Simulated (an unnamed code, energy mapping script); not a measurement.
# Spin model of EuMg2Sb2 from collinear orders, part 2 of 3

How strongly do the moments of EuMg2Sb2 couple under PBE+U (6 eV)? The plan is to run several orders and fit a Heisenberg model.

PBE with U = 6 eV on Eu f, ortho-atomic projectors; plane waves, U on orthogonalised atomic orbitals unless named otherwise, collinear spin, no spin–orbit coupling.

So far. Step 4 (Parallel start in cell A (10 atoms)): The run ends ferromagnetic.

### 5. Compensated +− start in cell A (10 atoms)

This order reverses 4 of the 6 neighbours at 4.70 Å, counted for an average magnetic atom.

File input.yaml:

```yaml
crystal:
  lattice:
    - [-4.695, 0.0, 0.0]
    - [0.0, 8.131978542, 0.0]
    - [2.3475, -4.065989271, -7.724]
  atoms:
    - { symbol: Eu, position: [0.0, 0.0, 0.0], spin: 7.0 }
    - { symbol: Eu, position: [0.5, 0.5, 0.0], spin: -7.0 }
    - { symbol: Mg, position: [0.6846, 0.017933333, 0.3692] }
    - { symbol: Mg, position: [0.1846, 0.517933333, 0.3692] }
    - { symbol: Mg, position: [0.3154, 0.982066667, 0.6308] }
    - { symbol: Mg, position: [0.8154, 0.482066667, 0.6308] }
    - { symbol: Sb, position: [0.126449999, 0.793116666, 0.2529] }
    - { symbol: Sb, position: [0.62645, 0.293116667, 0.2529] }
    - { symbol: Sb, position: [0.87355, 0.206883334, 0.7471] }
    - { symbol: Sb, position: [0.37355, 0.706883334, 0.7471] }
magnetization:
  spin_polarized: true
kpoints:
  mp_grid: { grid: [7, 4, 7] }
hamiltonian:
  xc: pbe
  hubbard:
    sites:
      - { species: Eu, l: f, u_eff: 6.0 }
      - { site: 0, l: f, u_eff: 6.0, starting_ns: [{ spin: up, occupation_matrix: eu1_major }, { spin: down, occupation_matrix: eu1_minor }] }
      - { site: 1, l: f, u_eff: 6.0, starting_ns: [{ spin: up, occupation_matrix: eu1_minor }, { spin: down, occupation_matrix: eu1_major }] }
    projectors: ortho-atomic
    occupation_matrices:
      eu1_major:
        matrix:
          - [0.996, 0.0, 0.0, 0.0, 0.0, 0.0, 0.001]
          - [0.0, 0.995, 0.0, 0.0, -0.001, 0.0, 0.0]
          - [0.0, 0.0, 0.995, -0.001, 0.0, 0.0, 0.0]
          - [0.0, 0.0, -0.001, 0.995, 0.0, 0.0, 0.0]
          - [0.0, -0.001, 0.0, 0.0, 0.995, 0.0, 0.0]
          - [0.0, 0.0, 0.0, 0.0, 0.0, 0.996, 0.0]
          - [0.001, 0.0, 0.0, 0.0, 0.0, 0.0, 0.995]
      eu1_minor:
        matrix:
          - [0.001, 0.0, 0.0, 0.0, 0.0, 0.0, 0.0]
          - [0.0, 0.001, 0.0, 0.0, 0.0, 0.0, 0.0]
          - [0.0, 0.0, 0.001, 0.0, 0.0, 0.0, 0.0]
          - [0.0, 0.0, 0.0, 0.002, 0.0, 0.0, 0.0]
          - [0.0, 0.0, 0.0, 0.0, 0.002, 0.0, 0.0]
          - [0.0, 0.0, 0.0, 0.0, 0.0, 0.001, 0.0]
          - [0.0, 0.0, 0.0, 0.0, 0.0, 0.0, 0.001]
scf:
  occupations: { method: fermi_dirac, width: 0.1 }
output:
  eigenvalues: true
  write_density: true
  write_potential: true
  elf: true
  volumetric_format: npy
```

Command:

```console
dft run input.yaml --threads 4 --pin off --max-ram 8192MiB --backend cpu --events-out ev --progress --plain --runs-dir out
```

Numbers of over 12 decimals in the logs are rounded to 6 here.

The log of the run:

```text
[...]
Crystal: 10 atoms, lattice volume = 294.900 Å³
Basis set: ecut = 420 eV, 5771 PW (Γ)
Bands: 89, of which v1, the nominal top of the filled ones, is band 67 counted from 1 (66 counted from 0)
Symmetry: 4 space group operations
[...]
k-points: 60 of 196
[...]
Starting moments: Σ|m| = 14 μB on 2 of 10 sites
Starting magnetic order: antiferromagnet; a translation exchanges its spin sublattices: spin-degenerate at every k-point
[...]
WARN: the translation (0.5, 0.5, 0) carries every atom to within crystal.symmetry.tolerance of an atom of its element with the starting moment reversed, but both spin channels are solved: site 6 translated lies 5.00e-10 (fractional; 4.07e-9 Å) from site 7 (counted from 0 in this solve's list of atoms, which can differ from the deck's where the deck declares a space group, asks for a supercell or sets defects), and on [...]
SCF iter   1: F=—  HF=-51170.801746 eV  |F-HF|=—  |Δ(HF+E_count)|=         —  Δρ=1.51e-1 (↑1.51e-1 ↓1.51e-1)  dr2=1.05e1  dr2_m=6.01e1  M=0.000 μB ∫|m|=15.019 μB  β_m=1.00  ethr=3.10e-3  ⟨swp⟩=6.5  Hψ=47124  notcnv=0  defer=12
[...]
SCF iter  12: F=-51173.220741 eV  HF=-51173.220741 eV  |F-HF|=8.25e-8  |Δ(HF+E_count)|=   1.68e-6  Δρ=2.50e-6 (↑2.50e-6 ↓2.50e-6)  dr2=7.34e-8  dr2_m=8.98e-9  M=-0.000 μB ∫|m|=14.344 μB  ethr=7.46e-11  ⟨swp⟩=15.5  Hψ=66627  notcnv=0
SCF 1 converged in 12 iterations: F = -51173.220741 eV  dr2 = 7.34e-8
[...]
SCF converged after 12 iterations
Magnetization: -0.0000 μB (67.0000 up, 67.0000 down)
Absolute magnetization: 14.3463 μB (∫|ρ↑−ρ↓|, with the PAW one-centre terms)
[...]
Per-site moments (μB) at R_I (Å): [(6.953774, 1.378234), (-6.953774, 1.378234), (0.00455009, 1.177947), (-0.00455009, 1.177947), (0.00455009, 1.177947), (-0.00455009, 1.177947), (0.00850449, 1.177947), (-0.00850449, 1.177947), (0.00850449, 1.177947), (-0.00850449, 1.177947)]
Free energy (F): -51173.220741 eV
[...]
Internal energy: -51173.218066 eV  (E = F + TS)
E sigma→0 (E₀):  -51173.219403 eV
Entropy (-TS):   -0.002675 eV (-0.268 meV/atom)
Fermi energy:    8.195070 eV
[...]
--- Specified on-site occupations, and those of the state reported ---
  electrons in the specified blocks: 13.9520 specified, 13.9502 found
[...]
--- Band table (eV; the first three rows and the last of 120) ---
  k-point 0 ↑: bands = [... 63 lower, 7.0379, 7.8045, 7.8092, 7.8951, 8.8964, 9.3577, 9.4684, 9.4893, ... 18 higher]
  k-point 1 ↑: bands = [... 63 lower, 6.9787, 7.4458, 7.7244, 7.7284, 8.7785, 9.3434, 9.6573, 9.8801, ... 18 higher]
  k-point 2 ↑: bands = [... 63 lower, 6.7646, 6.8412, 7.5339, 7.5369, 8.6550, 9.3373, 9.8779, 10.0830, ... 18 higher]
  k-point 59 ↓: bands = [... 63 lower, 6.5810, 6.8172, 6.9068, 6.9810, 8.7469, 8.8620, 9.6848, 9.9769, ... 18 higher]
Occupation matrices written to <dir>
```

Run time: 74 s. Hardware: 4 threads of Arm Neoverse V2, shared host; peak memory 2.7 GiB; 4.9 min of CPU time.

Spin moment in the sphere by atom:

| atom | spin moment in the sphere (μB) |
| --- | --- |
| Eu1 | 6.95 |
| Eu2 | -6.95 |
| Mg3 | 0.00 |
| Mg4 | 0.00 |
| Mg5 | 0.00 |
| Mg6 | 0.00 |
| Sb7 | 0.01 |
| Sb8 | -0.01 |
| Sb9 | 0.01 |
| Sb10 | -0.01 |

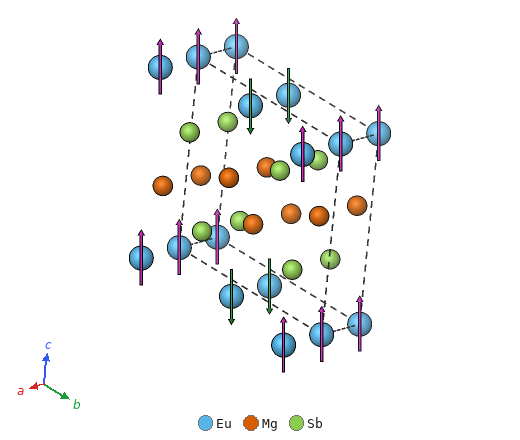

Spin moment in the sphere as arrows, the longest 6.95 μB. Up and down stand for the sign. Arrows give size and sign along the axis of quantisation, drawn up and down the page. The two directions have two colours. 2×1×1 cells are drawn. Some periodic images of atoms are drawn too.

The run ends antiferromagnetic, 0.50 meV a magnetic atom above the parallel order of its cell (energies taken at zero occupation width, not the printed F).

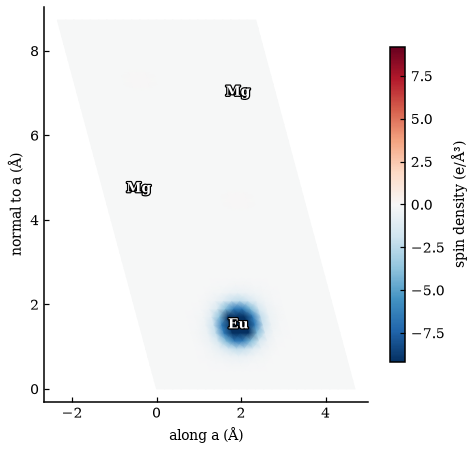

Spin density in the ac plane at fractional y = 0.500, with atoms of Eu and Mg within 0.2 Å of it. The map starts off the cell's origin, so that atoms lie inside it.

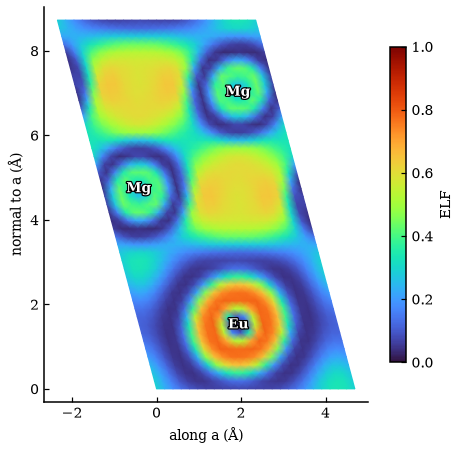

ELF in the ac plane at fractional y = 0.500, with atoms of Eu and Mg within 0.2 Å of it. It is the smooth field of the valence electrons, not physical close to the nuclei. The map starts off the cell's origin, so that atoms lie inside it.

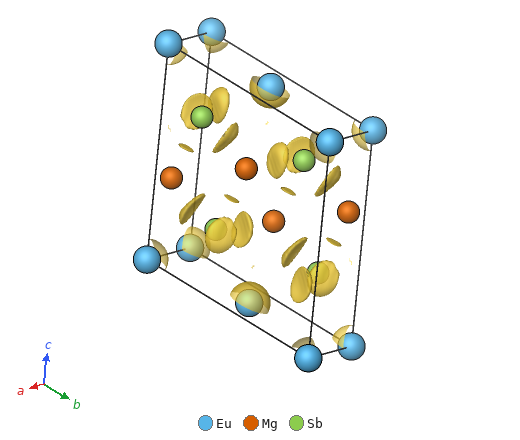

Surface of ELF = 0.72.

### 6. The same order with other settings

The input is changed once more, to see how this run answers a poor choice.

Edit input.yaml of step 5 so:

```diff
@@ -21,3 +21,3 @@
 hamiltonian:
-  xc: pbe
+  xc: b3-lyp
   hubbard:
@@ -49,7 +49,4 @@
   occupations: { method: fermi_dirac, width: 0.1 }
+  max_iter: 60
 output:
   eigenvalues: true
-  write_density: true
-  write_potential: true
-  elf: true
-  volumetric_format: npy
```

The log of the run:

```text
Error: YAML parse error: error: line 22 column 7: hamiltonian.xc: unknown variant `b3-lyp`, expected one of `lda`, `lda-pw`, `pw92`, `pbe`, `pbesol`, `rpbe`, `revpbe`, `blyp`, `pbe0`, `revpbe0`, `b3lyp`, `b3lyp5`, `hse06`, `wpbeh`, `hiss`, `lc_wpbe`, `cam_b3lyp`, `hf`, `r2scan`, `r2scanh`, `r2scan0`, `r2scan50`
  --> <input>:22:7
   |
20 |   mp_grid: { grid: [7, 4, 7] }
21 | hamiltonian:
22 |   xc: b3-lyp
   |       ^ hamiltonian.xc: unknown variant `b3-lyp`, expected one of `lda`, `lda-pw`, `pw92`, `pbe`, `pbesol`, `rpbe`, `revpbe`, `blyp`, `pbe0`, `revpbe0`, `b3lyp`, `b3lyp5`, `hse06`, `wpbeh`, `hiss`, `lc_wpbe`, `cam_b3lyp`, `hf`, `r2scan`, `r2scanh`, `r2scan0`, `r2scan50`
23 |   hubbard:
24 |     sites:
   |
```

Wall time 0.02 s (4 threads); peak memory 0.022 GiB.

The program refused the input before any cycle.

The program's message: “Error: YAML parse error: error: line 22 column 7: hamiltonian.xc: unknown variant `b3-lyp`, expected one of `lda`, `lda-pw`, `pw92`, `pbe`, `pbesol`, `rpbe`, `revpbe`, `blyp`, `pbe0`, `revpbe0`, `b3ly …”

The change that led to it: hamiltonian.xc = "b3-lyp".

### 7. Run 3 (parallel; cell B, 15 atoms)

The parallel order again, as the reference for this cell.

File input.yaml:

```yaml
crystal:
  lattice:
    - [-4.695, 0.0, 0.0]
    - [2.3475, -4.065989271, -7.724]
    - [0.0, -8.131978542, 7.724]
  atoms:
    - { symbol: Eu, position: [0.333333333, 0.666666667, 0.666666667], spin: 7.0 }
    - { symbol: Eu, position: [0.666666667, 0.333333333, 0.333333333], spin: 7.0 }
    - { symbol: Eu, position: [0.0, 0.0, 0.0], spin: 7.0 }
    - { symbol: Mg, position: [0.011955556, 0.023911111, 0.654711111] }
    - { symbol: Mg, position: [0.345288889, 0.690577778, 0.321377778] }
    - { symbol: Mg, position: [0.678622223, 0.357244444, 0.988044444] }
    - { symbol: Mg, position: [0.654711111, 0.309422222, 0.678622222] }
    - { symbol: Mg, position: [0.988044444, 0.976088889, 0.345288889] }
    - { symbol: Mg, position: [0.321377777, 0.642755556, 0.011955556] }
    - { symbol: Sb, position: [0.528744444, 0.057488889, 0.804588889] }
    - { symbol: Sb, position: [0.862077777, 0.724155556, 0.471255556] }
    - { symbol: Sb, position: [0.195411111, 0.390822222, 0.137922222] }
    - { symbol: Sb, position: [0.137922223, 0.275844444, 0.528744444] }
    - { symbol: Sb, position: [0.471255556, 0.942511111, 0.195411111] }
    - { symbol: Sb, position: [0.804588889, 0.609177778, 0.862077778] }
magnetization:
  spin_polarized: true
kpoints:
  mp_grid: { grid: [7, 7, 3] }
hamiltonian:
  xc: pbe
  hubbard:
    sites:
      - { species: Eu, l: f, u_eff: 6.0 }
      - { site: 0, l: f, u_eff: 6.0, starting_ns: [{ spin: up, occupation_matrix: eu1_major }, { spin: down, occupation_matrix: eu1_minor }] }
      - { site: 1, l: f, u_eff: 6.0, starting_ns: [{ spin: up, occupation_matrix: eu1_major }, { spin: down, occupation_matrix: eu1_minor }] }
      - { site: 2, l: f, u_eff: 6.0, starting_ns: [{ spin: up, occupation_matrix: eu1_major }, { spin: down, occupation_matrix: eu1_minor }] }
    projectors: ortho-atomic
    occupation_matrices:
      eu1_major:
        matrix:
          - [0.996, 0.0, 0.0, 0.0, 0.0, 0.0, 0.001]
          - [0.0, 0.995, 0.0, 0.0, -0.001, 0.0, 0.0]
          - [0.0, 0.0, 0.995, -0.001, 0.0, 0.0, 0.0]
          - [0.0, 0.0, -0.001, 0.995, 0.0, 0.0, 0.0]
          - [0.0, -0.001, 0.0, 0.0, 0.995, 0.0, 0.0]
          - [0.0, 0.0, 0.0, 0.0, 0.0, 0.996, 0.0]
          - [0.001, 0.0, 0.0, 0.0, 0.0, 0.0, 0.995]
      eu1_minor:
        matrix:
          - [0.001, 0.0, 0.0, 0.0, 0.0, 0.0, 0.0]
          - [0.0, 0.001, 0.0, 0.0, 0.0, 0.0, 0.0]
          - [0.0, 0.0, 0.001, 0.0, 0.0, 0.0, 0.0]
          - [0.0, 0.0, 0.0, 0.002, 0.0, 0.0, 0.0]
          - [0.0, 0.0, 0.0, 0.0, 0.002, 0.0, 0.0]
          - [0.0, 0.0, 0.0, 0.0, 0.0, 0.001, 0.0]
          - [0.0, 0.0, 0.0, 0.0, 0.0, 0.0, 0.001]
scf:
  occupations: { method: fermi_dirac, width: 0.1 }
output:
  eigenvalues: true
```

The log of the run:

```text
[...]
Crystal: 15 atoms, lattice volume = 442.349 Å³
Basis set: ecut = 420 eV, 8643 PW (Γ)
Bands: 134, of which v1, the nominal top of the filled ones, is band 101 counted from 1 (100 counted from 0)
Symmetry: 12 space group operations
[...]
k-points: 44 of 147
[...]
Starting moments: Σ|m| = 21 μB on 3 of 15 sites
[...]
k-point 0 ↑: bands = [... 97 lower, 6.1238, 6.2290, 6.2290, 6.4069, 6.4069, 6.5764, 6.5765, 6.5781, ... 29 higher]
  k-point 1 ↑: bands = [... 97 lower, 6.1194, 6.1201, 6.1215, 6.2175, 6.3219, 6.6375, 6.7804, 6.9159, ... 29 higher]
  k-point 2 ↑: bands = [... 97 lower, 6.1291, 6.1845, 6.3642, 6.3949, 6.4502, 6.4553, 6.5308, 6.5737, ... 29 higher]
  k-point 43 ↓: bands = [... 97 lower, 10.7763, 11.0838, 11.1007, 11.4780, 11.4969, 11.5785, 11.6727, 12.0498, ... 29 higher]
Occupation matrices written to <dir>
[key lines of the parts left out:]
SCF converged after 13 iterations
Magnetization: 21.0007 μB (111.0003 up, 89.9997 down)
Free energy (F): -76759.833509 eV
Fermi energy:    8.184342 eV
```

Wall time 2.6 min (4 threads); peak memory 4.6 GiB; 9.9 min of CPU time.

The run ends ferromagnetic. For each magnetic atom its energy differs from the parallel run of the first cell by -0.14 meV, an error that one common reference would have brought in.

(Continued in part 3 of 3.)

[Logs and program files are shortened in this print: banners, set-up blocks, solver, clock and traceback lines can be left out without a mark of their own.]

[Logs are printed without paths, hosts, clocks, repeated set-up lines and the standing remarks that a program may print on its own settings, such as how far it seeks lower states.]

[Hosts, paths, dates, database ids (printed as entryN), source tags and the programs' standing remarks are cut or masked in the printed files.]

[Where a cell is said to come from a database of computed structures, the database is the Materials Project.]
